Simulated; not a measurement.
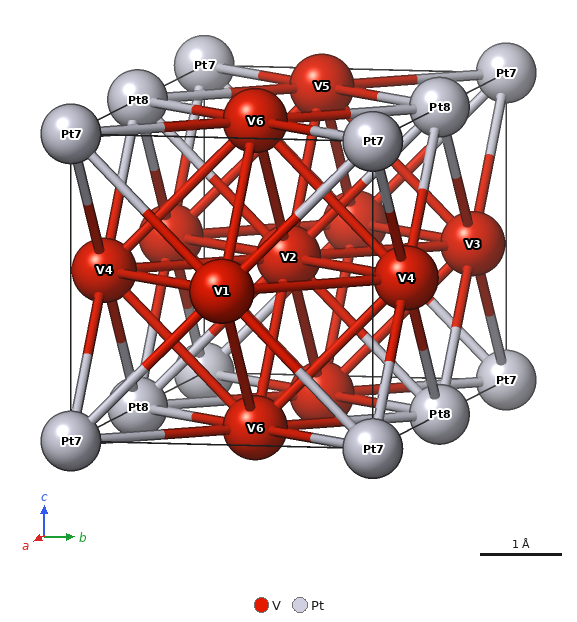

Figure 1. The input geometry (ball-and-stick view of the cell of the calculation, seen slightly off an axis; atoms are numbered from 1 in the order of the input).

**Run report: V$_{3}$Pt, single-point calculation**

V$_{3}$Pt (8 atoms in the cell), computed with DFT PBE, scalar-relativistic, plane waves, PAW, no spin polarisation.

The structure derives from an entry of the Crystallography Open Database. It belongs to a series of runs on one base structure; here: the host in the larger cell, on the changed cell's mesh. Figures and captions count atoms from 1; the log counts them from 0 in places.

The input:
```yaml
crystal:
  lattice:
    - [7.6585695164, 0.0, 0.0]
    - [0.0, 3.8292847582, 0.0]
    - [0.0, 0.0, 3.8292847582]
  atoms:
    - { symbol: V, position: [0.0, 0.5, 0.5] }
    - { symbol: V, position: [0.5, 0.5, 0.5] }
    - { symbol: V, position: [0.25, 0.0, 0.5] }
    - { symbol: V, position: [0.75, 0.0, 0.5] }
    - { symbol: V, position: [0.25, 0.5, 0.0] }
    - { symbol: V, position: [0.75, 0.5, 0.0] }
    - { symbol: Pt, position: [0.0, 0.0, 0.0] }
    - { symbol: Pt, position: [0.5, 0.0, 0.0] }
basis:
  ecutwfc: 420
kpoints:
  mp_grid: { grid: [4, 8, 8] }
hamiltonian:
  xc: pbe
scf:
  occupations: { method: gaussian, width: 0.1 }
output:
  forces: true
  stress: true
  eigenvalues: true
```

Hardware: 2 threads of Intel Xeon (Granite Rapids), 16 GiB of memory available, shared host.

Run as:
```bash
dft run input.yaml --threads 2 --pin off --max-ram 5120MiB --backend cpu --events-out ev --progress --plain --runs-dir out
```

Output:
```
Engine: dft, x86_64-unknown-linux-gnu
Pseudopotentials: kind: paw
Pseudopotential: V, paw, valence charge 13, recommended cutoff 420 eV (normal), V.paw
Pseudopotential: Pt, paw, valence charge 18, recommended cutoff 420 eV (normal), Pt.paw
Functional definition: PBE
  parameter kappa = 0.804
  parameter beta = 0.06672455060314922
  exchange = pbe_x(kappa = kappa, mu = beta*pi^2/3)
  correlation = pbe_c(beta = beta)
Crystal: 8 atoms, lattice volume = 112.301 Å³
Basis set: ecut = 420 eV, 2153 PW (Γ), exchange–correlation on 108×54×54 points (8 copies of the dense FFT grid, shifted against one another)
Bands: 69, of which v1, the nominal top of the filled ones, is band 57 counted from 1 (56 counted from 0)
Symmetry: 32 space group operations
Space group: Pm-3m (ITA 221), of the structure as read, at distance tolerance 4.8e-5 Å
k-points: 45 of 256
Non-local potential: V, projectors of the file, l = 0: 3, l = 1: 2, l = 2: 3, l = 3: 1
Non-local potential: Pt, projectors of the file, l = 0: 3, l = 1: 2, l = 2: 2, l = 3: 1
PAW form: soft (Blöchl's): semilocal exchange-correlation on the pseudo side does not see the compensation charge
PAW one-centre angular grid: V, 590 points (default); XC on 64 Gauss nodes
PAW one-centre angular grid: Pt, 590 points (default); XC on 64 Gauss nodes
Initial density: superposition of atomic densities (neutral atoms: chi_scale 0, normalization atom), corrected by the library's trained network
Initial wavefunctions: pseudopotential atomic-orbital guess
Functional: x = pbe(κ = 0.804, μ = 0.2195149727645171), c = pbe(β = 0.06672455060314922)
SCF iter   1: F=—  HF=-42522.472552 eV  |F-HF|=—  |Δ(HF+E_count)|=         —  Δρ=6.58e-3  dr2=3.78e-2  ethr=1.77e-3  ⟨swp⟩=4.3  Hψ=9568  notcnv=0
preconditioner: auto → Kerker (q_TF=auto, 2.735 Å⁻¹)  [metal: Δε(μ)=0.013 eV  Ē_g=3.998 eV  σ=0.100 eV  W_gap=0.07  n_scr=38 (ndim 8)  ℏωp=24.8 eV  f_vac=0.000  D(μ)=16.90/eV (n_scr^D=264)]
SCF iter   2: F=—  HF=-42522.463378 eV  |F-HF|=—  |Δ(HF+E_count)|=   9.17e-3  Δρ=2.81e-3  dr2=1.04e-2  ethr=3.31e-5  ⟨swp⟩=1.4  Hψ=3687  notcnv=0  defer=1
SCF iter   3: F=—  HF=-42522.460868 eV  |F-HF|=—  |Δ(HF+E_count)|=   2.51e-3  Δρ=7.38e-4  dr2=1.04e-3  ethr=9.16e-6  ⟨swp⟩=2.0  Hψ=3424  notcnv=0  defer=1
SCF iter   4: F=—  HF=-42522.460605 eV  |F-HF|=—  |Δ(HF+E_count)|=   2.63e-4  Δρ=1.75e-4  dr2=4.10e-5  ethr=9.09e-7  ⟨swp⟩=2.0  Hψ=3705  notcnv=0  defer=1
SCF iter   5: F=—  HF=-42522.460518 eV  |F-HF|=—  |Δ(HF+E_count)|=   8.69e-5  Δρ=5.13e-5  dr2=1.59e-6  ethr=3.60e-8  ⟨swp⟩=2.0  Hψ=4045  notcnv=0  defer=1
SCF iter   6: F=-42522.460518 eV  HF=-42522.460518 eV  |F-HF|=1.55e-8  |Δ(HF+E_count)|=   3.09e-7  Δρ=1.00e-5  dr2=7.25e-8  ethr=8.77e-11  ⟨swp⟩=5.8  Hψ=12009  notcnv=0
SCF 1 converged in 6 iterations: F = -42522.460518 eV  dr2 = 7.25e-8
  greatest PAW one-centre occupation: 1.000 electrons in one spin orbital (limit 2), on the Pt atom at site 7 (counted from 0), in its partial waves of l = 0
SCF converged after 6 iterations
Free energy (F): -42522.460518 eV
Harris-Foulkes:  -42522.460518 eV  (|F-HF|=1.55e-8)
Internal energy: -42522.374898 eV  (E = F + TS)
E sigma→0 (E₀):  -42522.417708 eV
Entropy (-TS):   -0.085620 eV (-10.702 meV/atom)
Fermi energy:    18.487860 eV
--- Per-component energies (eV) ---
  E_band       = -1199.630038
  E_kinetic    = 3289.877991
  E_local      = -8508.610500  (includes V_loc(G=0)·N_el)
  E_nonlocal   = 118.042625
  E_hartree    = 3630.799371
  E_xc         = -1308.603105
  E_vxc        = -1601.010300  (∫ρ·V_xc dr)
  E_paw        = -25580.968140  (= ΣΔE_a)
  E_vpaw       = -1759.513517  (= ΣTr[D̂ρ^β])
  E_aug_tail   = 0.001986  (compensation charges beyond the density's cutoff)
  E_ewald      = -14162.915126
  E_smearing   = -0.085620  (= −TS)
  E_closure    = -0.000000  (closes the sum)
  Σ components = -42522.460518   (vs F -42522.460518, Δ=0.00e0)
--- Forces (eV/Å), atoms counted from 1 ---
  atom   1  V      0.00000000    -0.00000000     0.00000000
  atom   2  V     -0.00000000    -0.00000000     0.00000000
  atom   3  V      0.00000000     0.00000000     0.00000000
  atom   4  V      0.00000000     0.00000000     0.00000000
  atom   5  V      0.00000000     0.00000000     0.00000000
  atom   6  V      0.00000000     0.00000000     0.00000000
  atom   7  Pt     0.00000000    -0.00000000     0.00000000
  atom   8  Pt    -0.00000000    -0.00000000     0.00000000
  max |Σ_I F_I| component: 2.29e-29 eV/Å
--- Stress (GPa, compression-positive) ---
        0.190139       0.000000       0.000000
        0.000000       0.190096       0.000000
        0.000000       0.000000       0.190096
  P = ⅓ Tr σ = 0.1901 GPa (1.901 kbar)
--- Band table (eV; the first three rows and the last of 45) ---
  k-point 0: bands = ["-80.4950", "-80.4949", "-45.6340", "-45.5831", "-45.5304", "-45.4786", "-45.4786", "-45.4781", "-34.6824", "-34.6816", "-34.6816", "-34.6816", "-34.6807", "-34.6807", "-19.6488", "-19.6488", "-19.6488", "-19.5532", "-19.5532", "-19.4786", "-19.4138", "-19.4138", "-19.3808", "-19.3681", "-19.3681", "-19.3681", "-19.3148", "-19.1663", "-19.1663", "-19.1076", "-19.1076", "-19.1076", "10.3502", "12.2444", "12.8735", "12.8735", "13.5874", "13.7607", "13.7607", "13.7607", "13.9490", "14.1870", "14.5559", "14.5559", "14.7761", "15.7469", "16.0740", "17.0238", "17.2238", "17.2238", "17.7424", "17.7424", "17.7424", "18.9025", "19.0093", "19.0093", "19.2498", "19.2498", "19.6121", "19.7471", "19.7471", "19.7688", "19.8944", "20.8228", "20.9138", "20.9446", "20.9446", "20.9446", "21.0303"]
  k-point 1: bands = ["-80.4950", "-80.4949", "-45.6288", "-45.5790", "-45.5303", "-45.4839", "-45.4821", "-45.4786", "-34.6827", "-34.6817", "-34.6815", "-34.6815", "-34.6813", "-34.6806", "-19.6379", "-19.6379", "-19.6328", "-19.5528", "-19.5401", "-19.5248", "-19.4247", "-19.4144", "-19.3721", "-19.3721", "-19.3700", "-19.3349", "-19.3241", "-19.1799", "-19.1484", "-19.1291", "-19.1159", "-19.1159", "10.5461", "12.4139", "12.9668", "12.9998", "13.7008", "13.8141", "13.8476", "13.8476", "13.9143", "14.2346", "14.5558", "14.6583", "14.8790", "15.6458", "16.1908", "17.0727", "17.1381", "17.2224", "17.6452", "17.7914", "17.7914", "18.4353", "19.0266", "19.0273", "19.1602", "19.2880", "19.4489", "19.6524", "19.7086", "19.9093", "19.9465", "19.9465", "20.3354", "20.6507", "20.7365", "20.8497", "20.9393"]
  k-point 2: bands = ["-80.4950", "-80.4949", "-45.6145", "-45.5675", "-45.5303", "-45.4985", "-45.4933", "-45.4784", "-34.6834", "-34.6825", "-34.6820", "-34.6812", "-34.6812", "-34.6803", "-19.6086", "-19.6086", "-19.5933", "-19.5871", "-19.5506", "-19.5032", "-19.4248", "-19.4160", "-19.3841", "-19.3841", "-19.3745", "-19.3741", "-19.2563", "-19.2180", "-19.1878", "-19.1363", "-19.1363", "-19.1157", "11.0947", "12.8758", "13.2062", "13.3373", "13.7972", "13.9538", "14.0228", "14.0874", "14.0874", "14.3575", "14.5557", "14.9878", "15.1492", "15.4399", "16.5040", "16.8432", "17.1968", "17.2109", "17.4012", "17.8335", "17.8335", "18.0093", "18.1950", "18.5594", "18.9956", "18.9956", "19.0915", "19.3974", "19.5899", "19.5993", "19.6375", "19.6415", "19.8528", "20.3858", "20.4452", "20.6743", "20.7056"]
  k-point 44: bands = ["-80.4949", "-80.4949", "-45.5298", "-45.5298", "-45.5298", "-45.5298", "-45.5296", "-45.5296", "-34.6853", "-34.6853", "-34.6853", "-34.6853", "-34.6831", "-34.6831", "-19.6812", "-19.6812", "-19.6528", "-19.6528", "-19.5800", "-19.5800", "-19.5800", "-19.5800", "-19.2595", "-19.2595", "-19.2595", "-19.2595", "-19.1932", "-19.1932", "-19.1665", "-19.1665", "-19.0803", "-19.0803", "13.3915", "13.3915", "13.6601", "13.6601", "13.6601", "13.6601", "13.7103", "13.7103", "14.8003", "14.8003", "15.4231", "15.4231", "16.9747", "16.9747", "16.9747", "16.9747", "17.2944", "17.2944", "17.8220", "17.8220", "17.8220", "17.8220", "17.9073", "17.9073", "18.0949", "18.0949", "18.5761", "18.5761", "18.5761", "18.5761", "18.7470", "18.7470", "20.4612", "20.4612", "20.4837", "20.4837", "20.4837"]
```

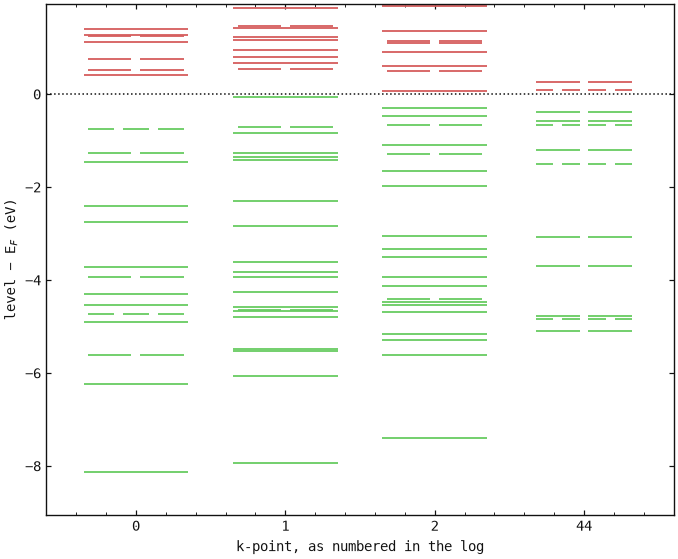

Figure 2. Kohn–Sham levels near the Fermi level (dotted) at the few k-points that the log prints; levels within 0.02 eV of each other stand side by side. The system is metallic on the full mesh.

Summary:

| quantity | value |
| --- | --- |
| outcome | converged |
| space group (tolerance 0.01 Å) | Pm-3m (221) |
| electrons treated | 114 |
| free energy | −42522.4605 eV |
| Fermi energy | 18.488 eV |
| gap on the k-point mesh | none (metallic) |
| pressure | 0.19 GPa |
| largest force (length of the vector) | under 0.001 eV/Å |
| wall time | 5.2 s (CPU time 10 s) |
| peak memory | 0.62 GiB |

Remarks:

The run has no spin polarisation, so a magnetic state may lie lower. Spin–orbit coupling is left out, which matters for Pt.
